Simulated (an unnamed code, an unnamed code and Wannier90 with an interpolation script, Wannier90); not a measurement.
# TiZnBi2O6 (P4mm): quasiparticle bands by Wannier interpolation, part 2 of 3

Aim: the G0W0 bands of TiZnBi2O6 (P4mm) along the symmetry lines, with the gap off the mesh.

unnamed code; LDA, Wannier functions and G0W0, plane waves, PAW. Known limits of the many-body steps: not at the basis limit; d shell near the gap, gap tends to lie low; no spin-orbit coupling.

So far. Step 2 (LDA bands): The gap is indirect, with the least direct gap 0.70 eV higher. The pressure of -10 GPa says that this functional would shrink the cell; it is kept.

## (4) Wannier functions by Wannier90 (Bi:6s Bi:6p O:2p Ti:3d Zn:3d) on 8×8×8

Localised functions give a small Hamiltonian that interpolates between mesh points at no cost.

This step: maximally localised Wannier functions from the overlaps of LDA states (plane waves, PAW).

Contents of w.win:

```
num_iter = 1200
conv_tol = 1.0e-8
conv_window = 5
dis_num_iter = 4000
dis_conv_tol = 1.0e-8
dis_mix_ratio = 0.7
write_hr = true
use_ws_distance = false
num_print_cycles = 50
! dft wannier90 interface
! projections by site (counted from 0) and shell: 2 6S, 3 6S, 2 6P, 3 6P, 4 2P, 5 2P, 6 2P, 7 2P, 8 2P, 9 2P, 0 3D, 1 3D
! states of the run's bands (counted from 1): 1-57
num_bands = 57
num_wann  = 36
dis_win_min = -2.01
dis_win_max = 15.86
dis_froz_min = -2.01
dis_froz_max = 11.72
guiding_centres = true

begin unit_cell_cart
Ang
                 5.300761                      0.0                      0.0
                      0.0                 5.300761                      0.0
                      0.0                      0.0                 4.995445
end unit_cell_cart

begin atoms_frac
Ti                       0.5                      0.5                 0.414067
Zn                       0.0                      0.0                 0.447087
Bi                       0.0                      0.5                 0.999853
Bi                       0.5                      0.0                 0.999853
O                   0.257147                 0.257147                  0.27283
O                   0.257147                 0.742853                  0.27283
O                        0.0                      0.0                 0.829198
O                        0.5                      0.5                 0.771623
O                   0.742853                 0.742853                  0.27283
O                   0.742853                 0.257147                  0.27283
end atoms_frac

mp_grid = 8 8 8

[... the mesh's points ...]
```

Command:

```bash
$ OMP_NUM_THREADS=1 mpirun -n 8 wannier90.x w > wannier90.x.log
```

Output:

```text
TEM
                                    ------

                              Lattice Vectors (Ang)
                    a_1     5.300761   0.000000   0.000000
                    a_2     0.000000   5.300761   0.000000
                    a_3     0.000000   0.000000   4.995445

                   Unit Cell Volume:     140.36235  (Ang^3)

                        Reciprocal-Space Vectors (Ang^-1)
                    b_1     1.185336   0.000000   0.000000
                    b_2     0.000000   1.185336   0.000000
                    b_3     0.000000   0.000000   1.257783

 *----------------------------------------------------------------------------*
 |   Site       Fractional Coordinate          Cartesian Coordinate (Ang)     |
 +----------------------------------------------------------------------------+
 | ti   1   0.50000   0.50000   0.41407   |    2.65038   2.65038   2.06845    |
 | zn   1   0.00000   0.00000   0.44709   |    0.00000   0.00000   2.23340    |
 | bi   1   0.00000   0.50000   0.99985   |    0.00000   2.65038   4.99471    |
 | bi   2   0.50000   0.00000   0.99985   |    2.65038   0.00000   4.99471    |
 | o    1   0.25715   0.25715   0.27283   |    1.36307   1.36307   1.36291    |
 | o    2   0.25715   0.74285   0.27283   |    1.36307   3.93769   1.36291    |
 | o    3   0.00000   0.00000   0.82920   |    0.00000   0.00000   4.14221    |
 | o    4   0.50000   0.50000   0.77162   |    2.65038   2.65038   3.85460    |
 | o    5   0.74285   0.74285   0.27283   |    3.93769   3.93769   1.36291    |
 | o    6   0.74285   0.25715   0.27283   |    3.93769   1.36307   1.36291    |
 *----------------------------------------------------------------------------*
                                ------------
                                K-POINT GRID
                                ------------

             Grid size =  8 x  8 x  8      Total points =  512

 *---------------------------------- MAIN ------------------------------------*
 |  Number of Wannier Functions               :                36             |
 |  Number of Objective Wannier Functions     :                36             |
 |  Number of input Bloch states              :                57             |
 |  Output verbosity (1=low, 5=high)          :                 1             |
 |  Timing Level (1=low, 5=high)              :                 1             |
 |  Optimisation (0=memory, 3=speed)          :                 3             |
 |  Length Unit                               :               Ang             |
 |  Post-processing setup (write *.nnkp)      :                 F             |
 |  Using Gamma-only branch of algorithms     :                 F             |
 *----------------------------------------------------------------------------*
 *------------------------------- WANNIERISE ---------------------------------*
 |  Total number of iterations                :              1200             |
 |  Number of CG steps before reset           :                 5             |
 |  Trial step length for line search         :             2.000             |
 |  Convergence tolerence                     :         0.100E-07             |
 |  Convergence window                        :                 5             |
 |  Iterations between writing output         :                50             |
 |  Iterations between backing up to disk     :               100             |
 |  Write r^2_nm to file                      :                 F             |
 |  Write xyz WF centres to file              :                 F             |
 |  Write on-site energies <0n|H|0n> to file  :                 F             |
 |  Use guiding centre to control phases      :                 T             |
 |  Use phases for initial projections        :                 F             |
 |  Iterations before starting guiding centres:                 0             |
 |  Iterations between using guiding centres  :                 1             |
 *----------------------------------------------------------------------------*
 *------------------------------- DISENTANGLE --------------------------------*
 |  Using band disentanglement                :                 T             |
 |  Total number of iterations                :              4000             |
 |  Mixing ratio                              :             0.700             |
 |  Convergence tolerence                     :         1.000E-08             |
 |  Convergence window                        :                 3             |
 *----------------------------------------------------------------------------*
 *-------------------------------- PLOTTING ----------------------------------*
 |  Plotting Hamiltonian in WF basis          :                 T             |
 *----------------------------------------------------------------------------*

 *---------------------------------- K-MESH ----------------------------------*
 +----------------------------------------------------------------------------+
 |                    Distance to Nearest-Neighbour Shells                    |
 |                    ------------------------------------                    |
 |          Shell             Distance (Ang^-1)          Multiplicity         |
 |          -----             -----------------          ------------         |
[...]
------------------------------------------
   A_mn = <psi_m|g_n> --> S = A.A^+ --> U = S^-1/2.A
   In dis_project... done
   Using an inner window (linner = T)
   In dis_proj_froz... done

                   Extraction of optimally-connected subspace
                   ------------------------------------------
 +---------------------------------------------------------------------+<-- DIS
 |  Iter     Omega_I(i-1)      Omega_I(i)      Delta (frac.)           |<-- DIS
 +---------------------------------------------------------------------+<-- DIS
       1      36.71297248      36.49469741       5.981E-03              <-- DIS
       2      36.48002147      36.38892241       2.503E-03              <-- DIS
       3      36.39137471      36.31427792       2.123E-03              <-- DIS
      50      35.90247034      35.90217924       8.108E-06              <-- DIS
     100      35.89975884      35.89976200      -8.795E-08              <-- DIS
     150      35.89973498      35.89973598      -2.788E-08              <-- DIS

             <<<      Delta < 1.000E-08  over  3 iterations     >>>
             <<< Disentanglement convergence criteria satisfied >>>

        Final Omega_I    35.89973563 (Ang^2)

 +----------------------------------------------------------------------------+

 Writing checkpoint file w.chk... done

 *------------------------------- WANNIERISE ---------------------------------*
 +--------------------------------------------------------------------+<-- CONV
 | Iter  Delta Spread     RMS Gradient      Spread (Ang^2)            |<-- CONV
 +--------------------------------------------------------------------+<-- CONV

 ------------------------------------------------------------------------------
 Initial State
  WF centre and spread    1  (  0.000000,  2.650381,  5.064003 )     1.62964668
  WF centre and spread    2  (  2.650380, -0.000000,  5.064003 )     1.62964668
  WF centre and spread    3  ( -0.000000,  2.650381,  4.437477 )     2.98060250
  WF centre and spread    4  (  0.000000,  2.650380,  4.834024 )     2.71852406
  WF centre and spread    5  (  0.000000,  2.650381,  4.798232 )     2.62455953
  WF centre and spread    6  (  2.650380, -0.000000,  4.437477 )     2.98060250
  WF centre and spread    7  (  2.650381,  0.000000,  4.798232 )     2.62455953
  WF centre and spread    8  (  2.650380,  0.000000,  4.834024 )     2.71852406
  WF centre and spread    9  (  1.352543,  1.352543,  1.410849 )     0.87959574
  WF centre and spread   10  (  1.327112,  1.349818,  1.345345 )     1.00466577
[...]
WF centre and s
[... cut ...]
     0.31785595
[...]
Sum of centres and spreads ( 63.609132, 63.609132,100.036857 )    40.53147194

    300    -0.178E-07     0.0001319266       40.5314719424      36.10  <-- CONV
        O_D=      0.0134981 O_OD=      4.6182382 O_TOT=     40.5314719 <-- SPRD
 Delta: O_D= -0.9323046E-09 O_OD= -0.1687101E-07 O_TOT= -0.1780332E-07 <-- DLTA
 ------------------------------------------------------------------------------
 Cycle:    350
[...]
Sum of centres and spreads ( 63.609132, 63.609132,100.036858 )    40.53147079

    350    -0.447E-07     0.0001273973       40.5314707913      40.38  <-- CONV
        O_D=      0.0134981 O_OD=      4.6182371 O_TOT=     40.5314708 <-- SPRD
 Delta: O_D= -0.1684003E-08 O_OD= -0.4299349E-07 O_TOT= -0.4467749E-07 <-- DLTA
 ------------------------------------------------------------------------------
 Cycle:    400
[...]
Sum of centres and spreads ( 63.609132, 63.609132,100.036858 )    40.53146961

    400    -0.112E-07     0.0001092857       40.5314696130      44.52  <-- CONV
        O_D=      0.0134980 O_OD=      4.6182360 O_TOT=     40.5314696 <-- SPRD
 Delta: O_D= -0.2082483E-09 O_OD= -0.1103741E-07 O_TOT= -0.1124565E-07 <-- DLTA
 ------------------------------------------------------------------------------
 Cycle:    450
[...]
Sum of centres and spreads ( 63.609132, 63.609132,100.036858 )    40.53146868

    450    -0.577E-08     0.0000746170       40.5314686847      48.61  <-- CONV
        O_D=      0.0134980 O_OD=      4.6182351 O_TOT=     40.5314687 <-- SPRD
 Delta: O_D= -0.1890761E-09 O_OD= -0.5585590E-08 O_TOT= -0.5774666E-08 <-- DLTA
 ------------------------------------------------------------------------------

             <<<     Delta < 1.000E-08  over  5 iterations     >>>
             <<< Wannierisation convergence criteria satisfied >>>

 Final State
[...]
WF centre and spread   32  ( -0.000000, -0.000000,  2.217830 )     0.35415725
  WF centre and spread   33  (  0.000000, -0.000000,  2.244288 )     0.32079880
  WF centre and spread   34  (  0.000000,  0.000000,  2.244288 )     0.32079880
  WF centre and spread   35  ( -0.000000, -0.000000,  2.232799 )     0.31785590
  WF centre and spread   36  (  0.000000,  0.000000,  2.230232 )     0.31917670
  Sum of centres and spreads ( 63.609132, 63.609132,100.036859 )    40.53146801

         Spreads (Ang^2)       Omega I      =    35.899735630
        ================       Omega D      =     0.013497971
                               Omega OD     =     4.618234408
    Final Spread (Ang^2)       Omega Total  =    40.531468009
 ------------------------------------------------------------------------------

 Writing checkpoint file w.chk... done

 *---------------------------------------------------------------------------*
 |                               PLOTTING                                    |
 *---------------------------------------------------------------------------*

 All done: wannier90 exiting
```

Hardware: 8 MPI ranks of Arm Neoverse V2, shared host.

This step gave:

```yaml
gauge_invariant_spread: 35.90 Å²
diagonal_spread: 0.01350 Å²
off_diagonal_spread: 4.618 Å²
total_spread: 40.53 Å²
disentanglement_steps: 180
r_m_s_interpolation_error: 1.28e-4 eV
r_m_s_error_near_the_gap: 2.20e-4 eV
```

Near the gap the model misses directly solved bands by 0.2 meV r.m.s. and by 4 meV at most in the window tested. This tests the starting bands, not the corrections carried with them.

Wannier functions, by row:

| function | x (Å) | y (Å) | z (Å) | spread (Å²) | nearest atom | distance (Å) |
| --- | --- | --- | --- | --- | --- | --- |
| 1 | 0 | 2.65 | 5.381 | 1.965 | Bi3 | 0.386 |
| 2 | 2.65 | 0 | 5.381 | 1.965 | Bi4 | 0.386 |
| 3 | 0 | 2.65 | 4.078 | 1.98 | Bi3 | 0.917 |
| 4 | 0 | 2.65 | 4.834 | 2.746 | Bi3 | 0.161 |
| 5 | 0 | 2.65 | 4.794 | 2.658 | Bi3 | 0.201 |
| 6 | 2.65 | 0 | 4.078 | 1.98 | Bi4 | 0.917 |
| 7 | 2.65 | 0 | 4.794 | 2.658 | Bi4 | 0.201 |
| 8 | 2.65 | 0 | 4.834 | 2.746 | Bi4 | 0.161 |
| 9 | 1.351 | 1.351 | 1.412 | 0.843 | O5 | 0.052 |
| 10 | 1.328 | 1.346 | 1.358 | 0.884 | O5 | 0.039 |
| 11 | 1.346 | 1.328 | 1.358 | 0.884 | O5 | 0.039 |
| 12 | 1.351 | 3.95 | 1.412 | 0.843 | O6 | 0.052 |
| 13 | 1.328 | 3.955 | 1.358 | 0.884 | O6 | 0.039 |
| 14 | 1.346 | 3.972 | 1.358 | 0.884 | O6 | 0.039 |
| 15 | 0 | 0 | 4.024 | 1.061 | O7 | 0.118 |
| 16 | 0 | 0 | 4.123 | 0.765 | O7 | 0.02 |
| 17 | 0 | 0 | 4.123 | 0.765 | O7 | 0.02 |
| 18 | 2.65 | 2.65 | 3.876 | 0.872 | O8 | 0.022 |
| 19 | 2.65 | 2.65 | 3.851 | 0.712 | O8 | 0.003 |
| 20 | 2.65 | 2.65 | 3.851 | 0.712 | O8 | 0.003 |
| 21 | 3.95 | 3.95 | 1.412 | 0.843 | O9 | 0.052 |
| 22 | 3.972 | 3.955 | 1.358 | 0.884 | O9 | 0.039 |
| 23 | 3.955 | 3.972 | 1.358 | 0.884 | O9 | 0.039 |
| 24 | 3.95 | 1.351 | 1.412 | 0.843 | O10 | 0.052 |
| 25 | 3.972 | 1.346 | 1.358 | 0.884 | O10 | 0.039 |
| 26 | 3.955 | 1.328 | 1.358 | 0.884 | O10 | 0.039 |
| 27 | 2.65 | 2.65 | 1.935 | 1.134 | Ti1 | 0.134 |
| 28 | 2.65 | 2.65 | 2.131 | 0.955 | Ti1 | 0.063 |
| 29 | 2.65 | 2.65 | 2.131 | 0.955 | Ti1 | 0.063 |
| 30 | 2.65 | 2.65 | 2.072 | 0.854 | Ti1 | 0.003 |
| 31 | 2.65 | 2.65 | 2.066 | 0.973 | Ti1 | 0.003 |
| 32 | 0 | 0 | 2.218 | 0.354 | Zn2 | 0.016 |
| 33 | 0 | 0 | 2.244 | 0.321 | Zn2 | 0.011 |
| 34 | 0 | 0 | 2.244 | 0.321 | Zn2 | 0.011 |
| 35 | 0 | 0 | 2.233 | 0.318 | Zn2 | 0.001 |
| 36 | 0 | 0 | 2.23 | 0.319 | Zn2 | 0.003 |

Frozen up to 3.13 eV; above it the model need not follow the bands. Electronic bands along the path, in eV, zero at the valence-band top:

| point | band 42 | band 43 | band 44 | band 45 | band 46 | band 47 | band 48 | band 49 |
| --- | --- | --- | --- | --- | --- | --- | --- | --- |
| Γ | -1.05 | -1.05 | -0.88 | -0.86 | 1.88 | 2.88 | 3.67 | 3.67 |
| X | -1.10 | -1.05 | -0.72 | -0.28 | 2.16 | 3.20 | 3.54 | 3.73 |
| M | -1.50 | -0.94 | 0.00 | 0.00 | 2.23 | 2.70 | 2.79 | 3.79 |
| Γ | -1.05 | -1.05 | -0.88 | -0.86 | 1.88 | 2.88 | 3.67 | 3.67 |
| Z | -0.90 | -0.88 | -0.87 | -0.85 | 1.53 | 2.53 | 3.32 | 3.32 |
| R | -0.98 | -0.95 | -0.75 | -0.36 | 2.44 | 3.12 | 3.23 | 3.36 |
| A | -1.60 | -0.97 | -0.10 | -0.10 | 2.50 | 3.31 | 3.46 | 3.65 |
| Z | -0.90 | -0.88 | -0.87 | -0.85 | 1.53 | 2.53 | 3.32 | 3.32 |
| jump to X | -1.10 | -1.05 | -0.72 | -0.28 | 2.16 | 3.20 | 3.54 | 3.73 |
| R | -0.98 | -0.95 | -0.75 | -0.36 | 2.44 | 3.12 | 3.23 | 3.36 |
| jump to M | -1.50 | -0.94 | 0.00 | 0.00 | 2.23 | 2.70 | 2.79 | 3.79 |
| A | -1.60 | -0.97 | -0.10 | -0.10 | 2.50 | 3.31 | 3.46 | 3.65 |

The same for Kohn-Sham, solved directly:

| point | band 42 | band 43 | band 44 | band 45 | band 46 | band 47 | band 48 | band 49 |
| --- | --- | --- | --- | --- | --- | --- | --- | --- |
| Γ | -1.05 | -1.05 | -0.88 | -0.86 | 1.88 | 2.88 | 3.67 | 3.67 |
| X | -1.10 | -1.05 | -0.72 | -0.28 | 2.16 | 3.14 | 3.54 | 3.71 |
| M | -1.50 | -0.94 | 0.00 | 0.00 | 2.23 | 2.70 | 2.79 | 3.79 |
| Γ | -1.05 | -1.05 | -0.88 | -0.86 | 1.88 | 2.88 | 3.67 | 3.67 |
| Z | -0.90 | -0.88 | -0.87 | -0.85 | 1.53 | 2.53 | 3.32 | 3.32 |
| R | -0.98 | -0.95 | -0.75 | -0.36 | 2.44 | 3.12 | 3.22 | 3.36 |
| A | -1.60 | -0.97 | -0.10 | -0.10 | 2.50 | 3.31 | 3.46 | 3.65 |
| Z | -0.90 | -0.88 | -0.87 | -0.85 | 1.53 | 2.53 | 3.32 | 3.32 |
| X | -1.10 | -1.05 | -0.72 | -0.28 | 2.16 | 3.14 | 3.54 | 3.71 |
| R | -0.98 | -0.95 | -0.75 | -0.36 | 2.44 | 3.12 | 3.22 | 3.36 |
| M | -1.50 | -0.94 | 0.00 | 0.00 | 2.23 | 2.70 | 2.79 | 3.79 |
| A | -1.60 | -0.97 | -0.10 | -0.10 | 2.50 | 3.31 | 3.46 | 3.65 |

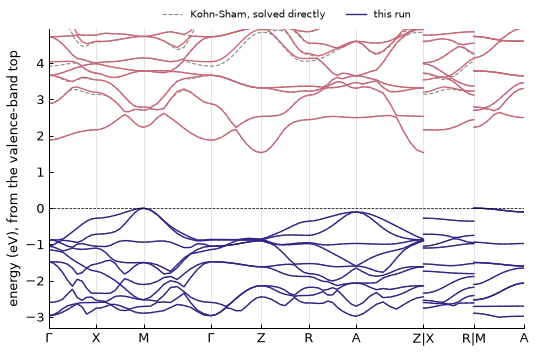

Electronic bands along the path; lines of filled and empty bands in two colours; dashed: Kohn-Sham, solved directly.

(Continued in part 3 of 3.)

[Paths, hosts, dates, memory and timing lines, banners, echoed tables and standing remarks are left out of the program output.]

[Logs are printed without paths, hosts, clocks, repeated set-up lines and the standing remarks that a program may print on its own settings, such as how far it seeks lower states.]

[Runs of the session that timed out or met a known fault of the program may be left out.]

[Hosts, paths, dates, database ids (printed as entryN), source tags and the programs' standing remarks are cut or masked in the printed files.]
